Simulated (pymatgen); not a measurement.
# X-ray and neutron powder patterns of CsI

CsI, cubic, space group Fm3̄m (No. 225); a = 7.810 Å (computed by DFT). Both patterns were computed from this one structure by kinematic theory, for X-rays of 1.39222 Å and neutrons of 1.622 Å (nuclear scattering alone). The axis d doesn’t depend on the wavelength, so lines of the same planes stand at the same place.

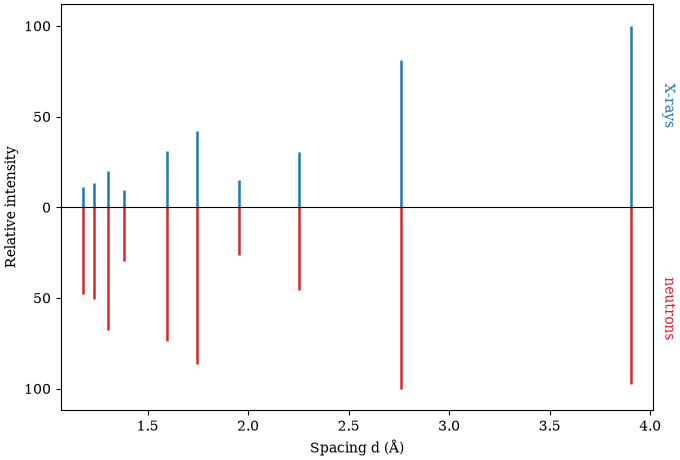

In the range that both cover, (200) (d = 3.905 Å) is the strongest line with X-rays and (220) (d = 2.761 Å) with neutrons. (442) goes from 20 % with X-rays to 68 % with neutrons. X-rays scatter from electrons, so Cs with 55 of them outweighs I with 53, and the atoms' scattering falls off towards small d. Neutrons scatter from nuclei, without such a fall-off, and with scattering lengths that have nothing to do with the number of electrons: 5.4 fm for Cs and 5.3 fm for I. Both patterns are scaled to their strongest line in the range shown; lines under about 2 % are missing. This is not the usual form of CsI, which has the space group Pm3̄m.

Measured cost of the runs behind these results (pymatgen, CsI), all on 1 thread of Arm Neoverse V1, shared host:

| run | wall time |
| --- | --- |
| X-ray powder pattern | 1.9 s |
| neutron powder pattern | 1.4 s |
